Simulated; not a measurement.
CaSe: single-point calculation

- system: CaSe (2 atoms in the cell)
- method: DFT, PBE, plane waves, PAW, no spin polarisation

The structure derives from an entry of the Crystallography Open Database. Figures and captions count atoms from 1; the log counts them from 0 in places.

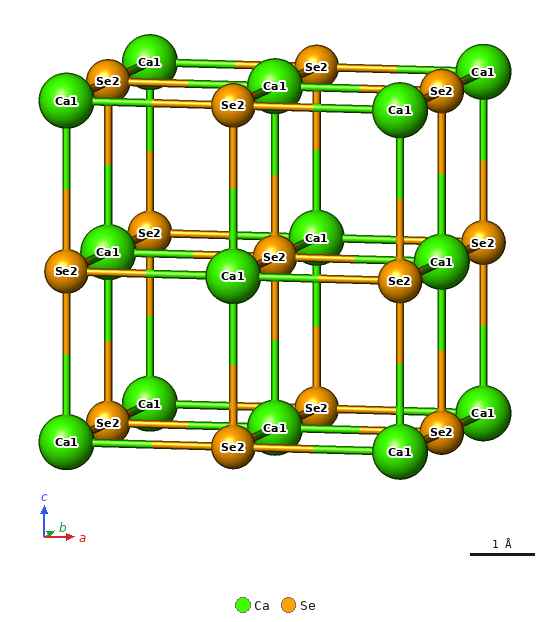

*The structure as given in the input (ball-and-stick view of the cell 4 times as large as that of the calculation, set on its symmetry axes, seen slightly off an axis; atoms are numbered from 1 in the order of the input).*

Near neighbours in the crystal (not all of them lie inside the picture): Ca has 6 Se at 2.71 Å; Se has 6 Ca at 2.71 Å.

### The input
```yaml
crystal:
  lattice:
    - [0.0, 2.7052178166, 2.7052178166]
    - [2.7052178166, 0.0, 2.7052178166]
    - [2.7052178166, 2.7052178166, 0.0]
  atoms:
    - { symbol: Ca, position: [0.0, 0.0, 0.0] }
    - { symbol: Se, position: [0.5, 0.5, 0.5] }
basis:
  ecutwfc: 420
kpoints:
  mp_grid: { grid: [3, 3, 3], shift: [0.5, 0.5, 0.5] }
hamiltonian:
  xc: pbe
scf:
  occupations: { method: fixed }
output:
  forces: true
  eigenvalues: true
  stress: true
```

Launch command:
```bash
dft run input.yaml --threads 1 --pin off --max-ram 1228MiB --backend cpu --events-out ev --progress --plain --runs-dir out
```

### Log
```
Warning: crystal.symmetry: narrowed to the stabiliser of the k-point mesh — unitary ops 48 → 12; excluded 36 operations that carry a point of the 3×3×3 mesh (shift [0.5, 0.5, 0.5]) off the mesh (the run samples exactly the mesh kpoints.mp_grid names, as under crystal.symmetry.detect: false, and its converged state has the mesh's symmetry, not the crystal's; ε∞, the Born charges and the force constants of a linear response (`dielectric:` by the response, `phonons.method: dfpt`) are averaged over those of the crystal's operations that the state keeps within a tolerance, where `mesh_tensors`, `unaveraged_element` or `gamma_mean_max_change_ev_ang2` stands beside them; a row that `dielectric.field_direction` solves alone is averaged likewise, with nothing beside; a Γ-centred mesh of equal divisions is mapped onto itself by every operation and keeps the whole group, as does a half-shifted one under kpoints.further_shifts: images)
Engine: dft, aarch64-unknown-linux-gnu
Pseudopotentials: kind: paw
Pseudopotential: Ca, paw, valence charge 10, recommended cutoff 420 eV (normal), Ca.paw
Pseudopotential: Se, paw, valence charge 16, recommended cutoff 420 eV (normal), Se.paw
Functional definition: PBE
  parameter kappa = 0.804
  parameter beta = 0.06672455060314922
  exchange = pbe_x(kappa = kappa, mu = beta*pi^2/3)
  correlation = pbe_c(beta = beta)
Crystal: 2 atoms, lattice volume = 39.595 Å³
Basis set: ecut = 420 eV, 749 PW (Γ), exchange–correlation on 54×54×54 points (8 copies of the dense FFT grid, shifted against one another)
Bands: 17, of which v1, the nominal top of the filled ones, is band 13 counted from 1 (12 counted from 0)
Symmetry: 12 space group operations
k-points: 6 of 27
Non-local potential: Ca, projectors of the file, l = 0: 3, l = 1: 2, l = 2: 2
Non-local potential: Se, projectors of the file, l = 0: 2, l = 1: 2, l = 2: 3, l = 3: 1
PAW form: soft (Blöchl's): semilocal exchange-correlation on the pseudo side does not see the compensation charge
PAW one-centre angular grid: Ca, 110 points (default); XC on 64 Gauss nodes
PAW one-centre angular grid: Se, 590 points (default); XC on 64 Gauss nodes
Initial density: superposition of atomic densities (neutral atoms: chi_scale 0, normalization atom), corrected by the library's trained network
Initial wavefunctions: pseudopotential atomic-orbital guess
Functional: x = pbe(κ = 0.804, μ = 0.2195149727645171), c = pbe(β = 0.06672455060314922)
SCF iter   1: F=—  HF=-7289.199256 eV  |F-HF|=—  |Δ(HF+E_count)|=         —  Δρ=1.73e-3  dr2=1.45e-3  ethr=1.77e-3  ⟨swp⟩=4.0  Hψ=489  notcnv=0  defer=2
preconditioner: auto → none  [insulator: Δε(μ)=2.875 eV  Ē_g=16.662 eV  n_scr=14 (ndim 8)  ℏωp=22.1 eV  f_vac=0.000  ε∞_Penn≈2.8]
SCF iter   2: F=—  HF=-7289.198696 eV  |F-HF|=—  |Δ(HF+E_count)|=   5.60e-4  Δρ=8.34e-4  dr2=2.49e-4  ethr=5.56e-6  ⟨swp⟩=2.0  Hψ=190  notcnv=0  defer=10
SCF iter   3: F=—  HF=-7289.198747 eV  |F-HF|=—  |Δ(HF+E_count)|=   5.12e-5  Δρ=1.41e-4  dr2=5.42e-6  ethr=9.59e-7  ⟨swp⟩=2.2  Hψ=133  notcnv=0  defer=9
SCF iter   4: F=—  HF=-7289.198751 eV  |F-HF|=—  |Δ(HF+E_count)|=   3.73e-6  Δρ=2.53e-5  dr2=2.58e-7  ethr=2.08e-8  ⟨swp⟩=2.0  Hψ=138  notcnv=0
iter 5 did not close the SCF: its close was put off for the readings that it lacked (scf_convergence_deferred on its scf_iter line)
SCF iter   5: F=-7289.198751 eV  HF=-7289.198751 eV  |F-HF|=2.14e-8  |Δ(HF+E_count)|=   1.07e-8  Δρ=9.57e-6  dr2=3.15e-8  ethr=9.91e-10  ⟨swp⟩=2.0  Hψ=180  notcnv=0
SCF iter   6: F=-7289.198751 eV  HF=-7289.198751 eV  |F-HF|=8.00e-11  |Δ(HF+E_count)|=  9.46e-11  Δρ=2.65e-6  dr2=2.04e-9  ethr=1.21e-10  ⟨swp⟩=3.5  Hψ=519  notcnv=0
SCF 1 converged in 6 iterations: F = -7289.198751 eV  dr2 = 2.04e-9
  greatest PAW one-centre occupation: 1.000 electrons in one spin orbital (limit 2), on the Se atom at site 1 (counted from 0), in its partial waves of l = 2
SCF converged after 6 iterations
Free energy (F): -7289.198751 eV
Harris-Foulkes:  -7289.198751 eV  (|F-HF|=8.00e-11)
Internal energy: -7289.198751 eV  (E = F + TS)
E sigma→0 (E₀):  -7289.198751 eV
Fermi energy:    9.992063 eV
--- Per-component energies (eV) ---
  E_band       = -421.876676
  E_kinetic    = 408.420322
  E_local      = -2848.268222  (includes V_loc(G=0)·N_el)
  E_nonlocal   = -533.473510
  E_hartree    = 1335.424377
  E_xc         = -246.900644
  E_vxc        = -276.679561  (∫ρ·V_xc dr)
  E_paw        = -2768.325885  (= ΣΔE_a)
  E_vpaw       = 157.277390  (= ΣTr[D̂ρ^β])
  E_aug_tail   = -0.000598  (compensation charges beyond the density's cutoff)
  E_ewald      = -2636.074590
  E_smearing   = -0.000000  (= −TS)
  E_closure    = 0.000000  (closes the sum)
  Σ components = -7289.198751   (vs F -7289.198751, Δ=0.00e0)
--- Forces (eV/Å), atoms counted from 1 ---
  atom   1  Ca    -0.00000000    -0.00000000    -0.00000000
  atom   2  Se     0.00000000     0.00000000     0.00000000
  max |Σ_I F_I| component: 9.47e-30 eV/Å
--- Stress (GPa, compression-positive) ---
       24.908140      -1.205943      -1.205943
       -1.205943      24.908140      -1.205943
       -1.205943      -1.205943      24.908140
  P = ⅓ Tr σ = 24.9081 GPa (249.081 kbar)
--- Band table (eV; the first three rows and the last of 6) ---
  k-point 0: bands = ["-35.5706", "-35.5706", "-35.5655", "-35.5536", "-35.5536", "-28.4157", "-9.5834", "-9.4640", "-9.4640", "-1.9333", "9.1269", "9.9921", "9.9921", "14.2706", "14.5792", "14.5792", "16.0556"]
  k-point 1: bands = ["-35.5708", "-35.5707", "-35.5652", "-35.5535", "-35.5532", "-28.3938", "-9.7794", "-9.5536", "-9.4771", "-1.0337", "6.8347", "8.6551", "8.8434", "15.4039", "15.9016", "16.6610", "17.2590"]
  k-point 2: bands = ["-35.5710", "-35.5706", "-35.5653", "-35.5536", "-35.5532", "-28.4010", "-9.6897", "-9.5158", "-9.5016", "-1.4088", "7.5234", "9.1819", "9.4953", "13.5353", "15.9304", "16.1484", "16.8602"]
  k-point 5: bands = ["-35.5705", "-35.5705", "-35.5654", "-35.5535", "-35.5535", "-28.3941", "-9.8718", "-9.4766", "-9.4766", "-0.8386", "6.2254", "8.7598", "8.7598", "15.5631", "16.7276", "16.7276", "16.8336"]
```

### Key numbers

```json
{"quantity": "outcome", "value": "converged"}
{"quantity": "space group (tolerance 0.01 Å)", "value": "Fm-3m (225)"}
{"quantity": "electrons treated", "value": "26"}
{"quantity": "free energy", "value": "−7289.1988 eV"}
{"quantity": "Fermi energy", "value": "9.992 eV"}
{"quantity": "gap on the k-point mesh", "value": "2.89 eV"}
{"quantity": "pressure", "value": "24.91 GPa"}
{"quantity": "largest force (length of the vector)", "value": "under 0.001 eV/Å"}
{"quantity": "hardware", "value": "1 thread of an Arm (aarch64) CPU, shared host"}
{"quantity": "wall time", "value": "1 s"}
{"quantity": "peak memory", "value": "0.25 GiB"}
```

### Notes

Settings chosen away from the usual ones: kpoints.mp_grid.grid set to [3, 3, 3] (from [8, 8, 8]); kpoints.mp_grid.shift set to [0.5, 0.5, 0.5]. These settings are looser than, or depart from, a standard set-up, so the numbers are not reference values for this system. Warnings of the run: the k-point mesh lowers the symmetry that the run can use.
